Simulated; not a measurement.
## AlN (F-43m): Ru_Al, q = −1

One charge state (−1) of a substitutional impurity in AlN (F-43m), run in a cell of 54 host atoms with 1 Al taken out and 1 Ru put in.

Main program and level: unnamed code; plane-wave PAW DFT, r2SCAN; relaxation and single points of a defect supercell at fixed charge in a uniform background.

## 1. The structure

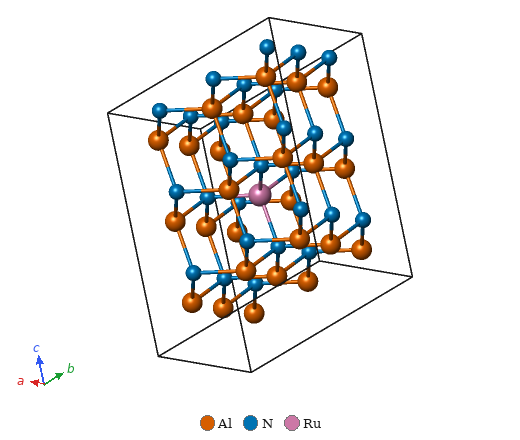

Start, viewed slightly off an axis; aluminium orange, nitrogen blue, ruthenium pink.

The cell holds 54 atoms: 26 Al, 27 N and 1 Ru. Cell: a = 9.269 Å, b = 9.269 Å, c = 9.269 Å, α = 60.0°, β = 60.0°, γ = 60.0°. It derives from AlN (space group F-43m). Nearest the centre at fractional (0.333, 0.667, 0.667): Ru35 at 0.00 Å, N34 at 1.89 Å, N30 at 1.89 Å, N18 at 1.89 Å, N36 at 1.89 Å, Al23 at 3.09 Å, Al31 at 3.09 Å, Al5 at 3.09 Å. The cell carries charge −1.

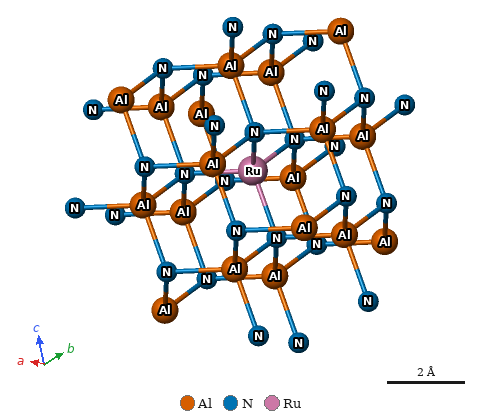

The atoms within 5 Å of the centre.

Structure file:

```xyz
54
Lattice="0.0000 6.5542 6.5542 6.5542 0.0000 6.5542 6.5542 6.5542 0.0000" Properties=species:S:1:pos:R:3 pbc="T T T"
Al    0.0000    0.0000    0.0000
N     1.0924    1.0924    1.0924
Al    2.1847    2.1847    0.0000
N     3.2771    3.2771    1.0924
Al    4.3695    4.3695    0.0000
N     5.4618    5.4618    1.0924
Al    2.1847    0.0000    2.1847
N     3.2771    1.0924    3.2771
Al    4.3695    2.1847    2.1847
N     5.4618    3.2771    3.2771
Al    6.5542    4.3695    2.1847
N     7.6466    5.4618    3.2771
Al    4.3695    0.0000    4.3695
N     5.4618    1.0924    5.4618
Al    6.5542    2.1847    4.3695
N     7.6466    3.2771    5.4618
Al    8.7389    4.3695    4.3695
N     9.8313    5.4618    5.4618
Al    0.0000    2.1847    2.1847
N     1.0924    3.2771    3.2771
Al    2.1847    4.3695    2.1847
N     3.2771    5.4618    3.2771
Al    4.3695    6.5542    2.1847
N     5.4618    7.6466    3.2771
Al    2.1847    2.1847    4.3695
N     3.2771    3.2771    5.4618
Al    4.3695    4.3695    4.3695
N     5.4618    5.4618    5.4618
Al    6.5542    6.5542    4.3695
N     7.6466    7.6466    5.4618
Al    4.3695    2.1847    6.5542
N     5.4618    3.2771    7.6466
Al    6.5542    4.3695    6.5542
N     7.6466    5.4618    7.6466
Ru    8.7389    6.5542    6.5542
N     9.8313    7.6466    7.6466
Al    0.0000    4.3695    4.3695
N     1.0924    5.4618    5.4618
Al    2.1847    6.5542    4.3695
N     3.2771    7.6466    5.4618
Al    4.3695    8.7389    4.3695
N     5.4618    9.8313    5.4618
Al    2.1847    4.3695    6.5542
N     3.2771    5.4618    7.6466
Al    4.3695    6.5542    6.5542
N     5.4618    7.6466    7.6466
Al    6.5542    8.7389    6.5542
N     7.6466    9.8313    7.6466
Al    4.3695    4.3695    8.7389
N     5.4618    5.4618    9.8313
Al    6.5542    6.5542    8.7389
N     7.6466    7.6466    9.8313
Al    8.7389    8.7389    8.7389
N     9.8313    9.8313    9.8313
```

Screening for the image-charge correction: ε∞ = 4.64, ε0 = 8.51, computed on the host (DFPT, PBEsol, on the r2SCAN cell), and a cell off the functional's own equilibrium shifts the ionic part.

The cell's shortest repeat is 9.3 Å.

The total moment is held at 4 μB.

## 2. Relaxing the atoms, r2SCAN

Random displacements of about 0.05 Å break the site symmetry at the start, so that the relaxation can reach a distorted minimum if there is one. Forces are taken at one point at (¼, ¼, ¼). The cell holds 1 electron more than the neutral one, with a uniform background that keeps it neutral on the whole. The moment is locked at 4 μB to get this spin state; other moments, where tried, are runs of their own.

qm1_M4.relax/input.yaml reads:

```yaml
crystal:
  lattice:
    - [0.0, 6.55418986, 6.55418986]
    - [6.55418986, 0.0, 6.55418986]
    - [6.55418986, 6.55418986, 0.0]
  atoms:
    - { symbol: Al, position: [0.0, 0.0, 0.0] }
    - { symbol: "N", position: [0.08333333, 0.08333333, 0.08333333] }
    - { symbol: Al, position: [0.0, 0.0, 0.33333333] }
    - { symbol: "N", position: [0.08333333, 0.08333333, 0.41666667] }
    - { symbol: Al, position: [0.0, 0.0, 0.66666667] }
    - { symbol: "N", position: [0.08333333, 0.08333333, 0.75] }
    - { symbol: Al, position: [0.0, 0.33333333, 0.0] }
    - { symbol: "N", position: [0.08333333, 0.41666667, 0.08333333] }
    - { symbol: Al, position: [0.0, 0.33333333, 0.33333333] }
    - { symbol: "N", position: [0.08333333, 0.41666667, 0.41666667] }
    - { symbol: Al, position: [0.0, 0.33333333, 0.66666667] }
    - { symbol: "N", position: [0.08333333, 0.41666667, 0.75] }
    - { symbol: Al, position: [0.0, 0.66666667, 0.0] }
    - { symbol: "N", position: [0.08333333, 0.75, 0.08333333] }
    - { symbol: Al, position: [0.0, 0.66666667, 0.33333333] }
    - { symbol: "N", position: [0.08333333, 0.75, 0.41666667] }
    - { symbol: Al, position: [0.0, 0.66666667, 0.66666667] }
    - { symbol: "N", position: [0.08333333, 0.75, 0.75] }
    - { symbol: Al, position: [0.33333333, 0.0, 0.0] }
    - { symbol: "N", position: [0.41666667, 0.08333333, 0.08333333] }
    - { symbol: Al, position: [0.33333333, 0.0, 0.33333333] }
    - { symbol: "N", position: [0.41666667, 0.08333333, 0.41666667] }
    - { symbol: Al, position: [0.33333333, 0.0, 0.66666667] }
    - { symbol: "N", position: [0.41666667, 0.08333333, 0.75] }
    - { symbol: Al, position: [0.33333333, 0.33333333, 0.0] }
    - { symbol: "N", position: [0.41666667, 0.41666667, 0.08333333] }
    - { symbol: Al, position: [0.33333333, 0.33333333, 0.33333333] }
    - { symbol: "N", position: [0.41666667, 0.41666667, 0.41666667] }
    - { symbol: Al, position: [0.33333333, 0.33333333, 0.66666667] }
    - { symbol: "N", position: [0.41666667, 0.41666667, 0.75] }
    - { symbol: Al, position: [0.33333333, 0.66666667, 0.0] }
    - { symbol: "N", position: [0.41666667, 0.75, 0.08333333] }
    - { symbol: Al, position: [0.33333333, 0.66666667, 0.33333333] }
    - { symbol: "N", position: [0.41666667, 0.75, 0.41666667] }
    - { symbol: Ru, position: [0.33333333, 0.66666667, 0.66666667], spin: 4.0 }
    - { symbol: "N", position: [0.41666667, 0.75, 0.75] }
    - { symbol: Al, position: [0.66666667, 0.0, 0.0] }
    - { symbol: "N", position: [0.75, 0.08333333, 0.08333333] }
    - { symbol: Al, position: [0.66666667, 0.0, 0.33333333] }
    - { symbol: "N", position: [0.75, 0.08333333, 0.41666667] }
    - { symbol: Al, position: [0.66666667, 0.0, 0.66666667] }
    - { symbol: "N", position: [0.75, 0.08333333, 0.75] }
    - { symbol: Al, position: [0.66666667, 0.33333333, 0.0] }
    - { symbol: "N", position: [0.75, 0.41666667, 0.08333333] }
    - { symbol: Al, position: [0.66666667, 0.33333333, 0.33333333] }
    - { symbol: "N", position: [0.75, 0.41666667, 0.41666667] }
    - { symbol: Al, position: [0.66666667, 0.33333333, 0.66666667] }
    - { symbol: "N", position: [0.75, 0.41666667, 0.75] }
    - { symbol: Al, position: [0.66666667, 0.66666667, 0.0] }
    - { symbol: "N", position: [0.75, 0.75, 0.08333333] }
    - { symbol: Al, position: [0.66666667, 0.66666667, 0.33333333] }
    - { symbol: "N", position: [0.75, 0.75, 0.41666667] }
    - { symbol: Al, position: [0.66666667, 0.66666667, 0.66666667] }
    - { symbol: "N", position: [0.75, 0.75, 0.75] }
  host:
    repeats: [3, 3, 3]
    atoms:
      - { symbol: Al, position: [0.0, 0.0, 0.0] }
      - { symbol: "N", position: [0.25, 0.25, 0.25] }
total_charge: -1
basis:
  ecutwfc: 500
  xc_grid: 2
hamiltonian:
  xc: r2scan
  pseudopotentials: { kind: paw, paw: { folder: soft_1 } }
kpoints:
  mp_grid: { grid: [1, 1, 1], shift: [0.25, 0.25, 0.25] }
magnetization:
  spin_polarized: true
  initial_magnetization: 4
  spin_locking: { lock_magnetization: hard }
scf:
  occupations: { method: fixed }
  max_iter: 100
output:
  forces: true
  charged_corrections:
    epsilon: 4.64
    static_epsilon: 8.51
    defect_position: [0.333333, 0.666667, 0.666667]
relax:
  f_tol: 0.02
  max_steps: 80
  random_displacement: { amplitude: 0.05, seed: 7761 }
checkpoint:
  write: "../qm1_M4.relax.run"
  compress: false
  write_wavefunctions: true
  write_every: 100000
```

Run with:

```sh
$ dft run input.yaml --threads 4 --pin off --max-ram 7536MiB --backend cpu --events-out ev --progress --plain --runs-dir out
```

Numbers of over 12 decimals in the logs are rounded to 6 here.

Output:

```text
[... repeated set-up lines and file paths are left out, and long positions are rounded to six places ...]
Warning: This run holds its total moment fixed (magnetization.spin_locking.lock_magnetization: hard) and mixes its density by anderson or broyden (scf.mixing.algorithm, typed or taken by auto). [...]
Engine: dft, aarch64-unknown-linux-gnu
Pseudopotentials: kind: paw
Pseudopotential: Al, paw, valence charge 3, recommended cutoff 500 eV (meta_gga), soft_1/Al.paw
Pseudopotential: N, paw, valence charge 5, recommended cutoff 500 eV (meta_gga), soft_1/N.paw
Pseudopotential: Ru, paw, valence charge 16, recommended cutoff 500 eV (meta_gga), soft_1/Ru.paw
Functional definition: r2SCAN
  parameter k0 = 0.174
  parameter k1 = 0.065
  parameter a1 = 4.9479
  exchange = r2scan_x(k0 = k0, k1 = k1, a1 = a1)
  correlation = r2scan_c
Crystal: 54 atoms, lattice volume = 563.102 Å³
Basis set: ecut = 500 eV, 14331 PW (Γ), exchange–correlation on 144×144×144 points (8 copies of the dense FFT grid, shifted against one another)
Bands: 171, of which v1, the nominal top of the filled ones, is band 115 counted from 1 (114 counted from 0)
Symmetry: 1 space group operations
k-points: 1
Non-local potential: Al, projectors of the file, l = 0: 2, l = 1: 2, l = 2: 1
Non-local potential: N, projectors of the file, l = 0: 2, l = 1: 2, l = 2: 1
Non-local potential: Ru, projectors of the file, l = 0: 3, l = 1: 2, l = 2: 2, l = 3: 1
PAW form: soft (Blöchl's): semilocal exchange-correlation on the pseudo side does not see the compensation charge
PAW frozen core: Al, regenerated for the run's functional (the file was generated under x = pbe(κ = 0.804, μ = 0.219515), c = pbe(β = 0.066725))
PAW frozen core: N, regenerated for the run's functional (the file was generated under x = pbe(κ = 0.804, μ = 0.219515), c = pbe(β = 0.066725))
PAW frozen core: Ru, regenerated for the run's functional (the file was generated under x = pbe(κ = 0.804, μ = 0.219515), c = pbe(β = 0.066725))
PAW one-centre angular grid: Al, 302 points (default); XC on 160 Gauss nodes
PAW one-centre angular grid: N, 302 points (default); XC on 160 Gauss nodes
PAW one-centre angular grid: Ru, 590 points (default); XC on 160 Gauss nodes
Initial density: superposition of atomic densities (chi_scale 0.1, normalization cell, long waves kept (reshape's long-wave potential 0.03 eV rms))
Starting moments: Σ|m| = 4 μB on 1 of 54 sites
Initial wavefunctions: pseudopotential atomic-orbital guess
Functional: x = r2scan, c = r2scan; τ floored in thin density (d = 2e-4 eV/Å³)
SCF iter   1: F=—  HF=-30421.558051 eV  |F-HF|=—  |Δ(HF+E_count)|=         —  Δρ=7.22e-2 (↑7.22e-2 ↓6.75e-2)  dr2=1.35e2  dr2_τ=3.82e0  dr2_m=1.30e0  M=4.000 μB ∫|m|=4.845 μB  β_m=1.20  ethr=3.10e-3  ⟨swp⟩=5.0  Hψ=1101  notcnv=0  defer=101
preconditioner: auto → Resta (q_TF=auto, 2.350 Å⁻¹)  ε∞=3.4  [insulator: Δε(μ)=0.290 eV  Ē_g=14.983 eV  n_scr=136 (ndim 8)  ℏωp=23.3 eV  f_vac=0.000  ε∞_Penn≈3.4]
spin=Collinear: Resta preconditioning applied to the charge; magnetization (m = ρ↑ − ρ↓) channel mixes plain (no charge-response kernel on spin).
SCF iter   2: F=—  HF=-30398.066317 eV  |F-HF|=—  |Δ(HF+E_count)|=    2.35e1  Δρ=3.62e-2 (↑3.52e-2 ↓3.62e-2)  dr2=3.34e1  dr2_τ=4.86e-1  dr2_m=3.04e-1  M=4.000 μB ∫|m|=4.145 μB  β_m=1.20  ethr=3.10e-3  ⟨swp⟩=3.5  Hψ=606  notcnv=0  defer=104  κ⁻¹=1.0e0(r=1)
SCF iter   3: F=—  HF=-30394.612081 eV  |F-HF|=—  |Δ(HF+E_count)|=    3.45e0  Δρ=2.03e-2 (↑2.03e-2 ↓1.98e-2)  dr2=7.53e0  dr2_τ=8.10e-2  dr2_m=3.86e-2  M=4.000 μB ∫|m|=4.071 μB  β_m=1.20  ethr=3.10e-3  ⟨swp⟩=2.5  Hψ=602  notcnv=0  defer=105  κ⁻¹=1.4e-1(r=2)
SCF iter   4: F=—  HF=-30395.357662 eV  |F-HF|=—  |Δ(HF+E_count)|=   7.46e-1  Δρ=1.29e-2 (↑1.29e-2 ↓1.24e-2)  dr2=1.86e0  dr2_τ=2.67e-2  dr2_m=5.36e-3  M=4.000 μB ∫|m|=4.074 μB  β_m=1.20  ethr=3.10e-3  ⟨swp⟩=3.0  Hψ=591  notcnv=0  defer=106  κ⁻¹=9.4e-3(r=3)
SCF iter   5: F=—  HF=-30395.569542 eV  |F-HF|=—  |Δ(HF+E_count)|=   2.12e-1  Δρ=6.42e-3 (↑6.27e-3 ↓6.42e-3)  dr2=4.43e-1  dr2_τ=9.20e-3  dr2_m=4.41e-3  M=4.000 μB ∫|m|=4.068 μB  β_m=1.20  ethr=8.07e-4  ⟨swp⟩=2.5  Hψ=249  notcnv=0  defer=108  κ⁻¹=4.3e-3(r=4)
SCF iter   6: F=—  HF=-30395.649573 eV  |F-HF|=—  |Δ(HF+E_count)|=   8.00e-2  Δρ=1.23e-3 (↑1.22e-3 ↓1.23e-3)  dr2=2.87e-2  dr2_τ=4.61e-4  dr2_m=1.26e-3  M=4.000 μB ∫|m|=4.061 μB  β_m=1.20  ethr=1.93e-4  ⟨swp⟩=2.0  Hψ=362  notcnv=0  defer=108  κ⁻¹=4.2e-4(r=5)
SCF iter   7: F=—  HF=-30395.654534 eV  |F-HF|=—  |Δ(HF+E_count)|=   4.96e-3  Δρ=7.36e-4 (↑7.36e-4 ↓7.32e-4)  dr2=6.27e-3  dr2_τ=1.18e-4  dr2_m=4.78e-5  M=4.000 μB ∫|m|=4.058 μB  β_m=1.20  ethr=1.25e-5  ⟨swp⟩=3.0  Hψ=477  notcnv=0  defer=108  κ⁻¹=5.8e-5(r=6)
SCF iter   8: F=—  HF=-30395.655551 eV  |F-HF|=—  |Δ(HF+E_count)|=   1.02e-3  Δρ=4.88e-4 (↑4.27e-4 ↓4.88e-4)  dr2=2.23e-3  dr2_τ=4.14e-5  dr2_m=4.05e-5  M=4.000 μB ∫|m|=4.057 μB  β_m=1.20  ethr=2.73e-6  ⟨swp⟩=2.0  Hψ=476  notcnv=0  defer=108  κ⁻¹=1.0e-5(r=7)
SCF iter   9: F=—  HF=-30395.656391 eV  |F-HF|=—  |Δ(HF+E_count)|=   8.40e-4  Δρ=3.80e-4 (↑1.92e-4 ↓3.80e-4)  dr2=7.79e-4  dr2_τ=1.00e-5  dr2_m=6.78e-5  M=4.000 μB ∫|m|=4.057 μB  β_m=1.20  ethr=9.69e-7  ⟨swp⟩=2.0  Hψ=476  notcnv=0  defer=108  κ⁻¹=1.9e-6(r=8)
[...]
relax step  14: F+E_penalty+E_count = -30399.29086912 eV  Δ(F+E_penalty+E_count) = -1.593e-3 eV  max|allowed force component| = 3.358e-2 eV/Å  Δτ_max = 0.0074 Å  (15 SCF iters, accepted)
[...]
relax step  15: F+E_penalty+E_count = -30399.29106428 eV  Δ(F+E_penalty+E_count) = -1.952e-4 eV  max|allowed force component| = 1.744e-2 eV/Å  Δτ_max = 0.0073 Å  (11 SCF iters, accepted)
NSCF: frozen V_eff on 1 k-points
the band table was solved once a step of the walk had ended and its energy, with any forces and stress, was formed, with the checks that follow a solve (1887 applications of the Hamiltonian). They found nothing against the state; [...]
iter 1 solved again at ethr=1.31e-11 eV; its pass at ethr=3.10e-3 eV (dr2=3.00e-8 eV) is discarded
SCF iter   1: F=—  HF=-30399.291064 eV  |F-HF|=—  |Δ(HF+E_count)|=         —  Δρ=1.91e-6 (↑1.66e-6 ↓1.91e-6)  dr2=3.00e-8  dr2_τ=8.01e-10  dr2_m=2.41e-9  M=4.000 μB ∫|m|=4.060 μB  β_m=1.20  ethr=1.31e-11  ⟨swp⟩=1.0  Hψ=952  notcnv=0
SCF iter   2: F=-30399.291064 eV  HF=-30399.291064 eV  |F-HF|=1.86e-8  |Δ(HF+E_count)|=   2.09e-8  Δρ=2.17e-6 (↑1.20e-6 ↓2.17e-6)  dr2=2.94e-8  dr2_τ=5.49e-10  dr2_m=3.40e-9  M=4.000 μB ∫|m|=4.060 μB  ethr=1.30e-11  ⟨swp⟩=3.0  Hψ=810  notcnv=0
SCF 16 converged in 2 iterations: F = -30399.291064 eV  dr2 = 2.94e-8
NSCF: frozen V_eff on 1 k-points
the band table was solved once a step of the walk had ended and its energy, with any forces and stress, was formed, with the checks that follow a solve (1313 applications of the Hamiltonian). They found nothing against the state; [...]
SCF converged after 2 iterations
Stability not checked: this state was not tested for a lower state beside it, because the mixer in use, unlike msr1, does not test its closes by its own steps (another_mixer; see scf.mixing.algorithm and scf.lower_state_search)
Magnetization: 4.0000 μB (117.0000 up, 113.0000 down)
Absolute magnetization: 4.0615 μB (∫|ρ↑−ρ↓|, with the PAW one-centre terms)
Spin contamination: 0.0154 ħ² per cell (⟨S²⟩ above its minimum at these occupations)
Per-site moments (μB) at R_I (Å): [(0.000423479, 0.778103), (0.000460827, 0.780361), (0.000231163, 0.779792), [... 51 left out ...]
Free energy (F): -30399.291064 eV
Harris-Foulkes:  -30399.291064 eV  (|F-HF|=1.86e-8)
Internal energy: -30399.291064 eV  (E = F + TS)
E sigma→0 (E₀):  -30399.291064 eV
Fermi energy:    9.482135 (↑ 9.418716, ↓ 9.482135) eV
--- Per-component energies (eV) ---
  E_band       = 95.304355
  E_kinetic    = 4724.121227
  E_local      = -8403.434665  (includes V_loc(G=0)·N_el)
  E_nonlocal   = 1588.561059
  E_hartree    = 3182.150231
  E_xc         = -2737.001080
  E_vxc        = -3402.363328  (∫ρ·V_xc dr)
  E_paw        = -19384.816254  (= ΣΔE_a)
  E_vpaw       = -962.095371  (= ΣTr[D̂ρ^β])
  E_aug_tail   = 0.000452  (compensation charges beyond the density's cutoff)
  E_vtau       = 186.214631  (kinetic-family band-sum trace: ∫τ·v_τ [+ j·A + Jᵃ·Aᵃ] dr)
  E_ewald      = -9366.200023
  E_core_change = -2.672012  (= ΣΔE_core)
  E_smearing   = -0.000000  (= −TS)
  E_closure    = -0.000000  (closes the sum)
  E_deformation_potential = -17.497301  (in the stress; not in F)
  Σ components = -30399.291064   (vs F -30399.291064, Δ=0.00e0)
--- Forces (eV/Å), atoms counted from 1 ---
  atom   1  Al     0.00179660     0.00000329     0.00074658
  atom   2  N     -0.00038966    -0.00045364    -0.00030642
  [... 2 atoms left out ...]
  atom   5  Al    -0.00400905     0.00388235    -0.00123168
  [... 7 atoms left out ...]
  atom  13  Al    -0.00530590    -0.00516431     0.00168471
  [... 4 atoms left out ...]
  atom  18  N     -0.00191783     0.00963145    -0.00371513
  [... 4 atoms left out ...]
  atom  23  Al     0.00064742     0.00121436    -0.00022987
  [... 6 atoms left out ...]
  atom  30  N      0.00478355    -0.00605805    -0.00340280
  atom  31  Al     0.00231057     0.00174776     0.00323446
  [... 2 atoms left out ...]
  atom  34  N     -0.00884320     0.00005502    -0.00053813
  atom  35  Ru     0.00638030    -0.01134389    -0.01751566
  atom  36  N      0.00887875     0.01165583     0.00639324
  [... 16 atoms left out ...]
  atom  53  Al     0.00083869    -0.00013655     0.00053294
  [... 1 atom left out ...]
  max |Σ_I F_I| component: 1.01e-2 eV/Å
--- Charged-cell corrections in eV (Makov–Payne, q = -1.000 e, ε = 8.510) ---
  F (periodic)     = -30399.291064  (uncorrected; the corrections below are reported, never added to it)
  E_corr1          = +0.295917  (monopole, q²α_M/2εL)
  F Makov-Payne    = -30398.995148  (F + E_corr1; no measured alignment; for a localised charge, not one spread in a band: unchecked)
  no potential alignment in this run, which stands beside a crystal: run the host's input off dft write-host-input, and read the two finished runs by dft place-levels (neither reads a slab, a wire or a sheet, whose cell leaves a vacuum)
--- Band table (eV) ---
  k-point 0 ↑: bands = ["-66.4421", "-36.3443", "-35.7055", "-35.2833", [... 163 left out ...] "18.4463", "18.8306", "19.1762", "19.2139"]
  k-point 0 ↓: bands = ["-64.0193", "-33.3117", "-33.2187", "-33.0904", [... 163 left out ...] "18.5100", "18.9102", "19.2143", "19.2430"]
--- Relaxed structure (15 steps of the walk, 11 accepted, 0 SCFs on fresh bases) ---
  F+E_penalty+E_count = -30399.29106428 eV   max|allowed force component| = 1.744e-2 eV/Å
  atoms:
    - { symbol: Al, position: [1.649623239093742e-5, -0.000115, -0.000727] }
    - { symbol: N, position: [0.083367, 0.083541, 0.082953] }
    [... 2 atoms left out ...]
    - { symbol: Al, position: [-0.001382, 0.001473, 0.665669] }
    [... 7 atoms left out ...]
    - { symbol: Al, position: [-0.001345, 0.666301, 0.000803] }
    [... 4 atoms left out ...]
    - { symbol: N, position: [0.051484, 0.758964, 0.758220] }
    [... 4 atoms left out ...]
    - { symbol: Al, position: [0.333659, 0.000995, 0.665815] }
    [... 6 atoms left out ...]
    - { symbol: N, position: [0.425337, 0.394012, 0.755635] }
    - { symbol: Al, position: [0.333653, 0.666423, 0.000354] }
    [... 2 atoms left out ...]
    - { symbol: N, position: [0.425215, 0.756289, 0.393535] }
    - { symbol: Ru, position: [0.319847, 0.679209, 0.678647] }
    - { symbol: N, position: [0.430410, 0.758571, 0.757904] }
    [... 16 atoms left out ...]
    - { symbol: Al, position: [0.670542, 0.665626, 0.665039] }
    [... 1 atom left out ...]
```

It took 7.5 min on 4 threads of Arm Neoverse V1, shared host; peak memory 1.9 GiB.

[end of part 1 of 2]

[Logs are printed without paths, hosts, clocks, repeated set-up lines and the standing remarks that a program may print on its own settings, such as how far it seeks lower states.]

[Hosts, paths, dates, database ids (printed as entryN), source tags and the programs' standing remarks are cut or masked in the printed files.]

[A defect's name tells the site on which it was built; relaxed atoms can leave that site.]

[For some hosts the program warned that the k-mesh of the response run may be too coarse for force constants and the static dielectric constant; such warnings are not shown here.]
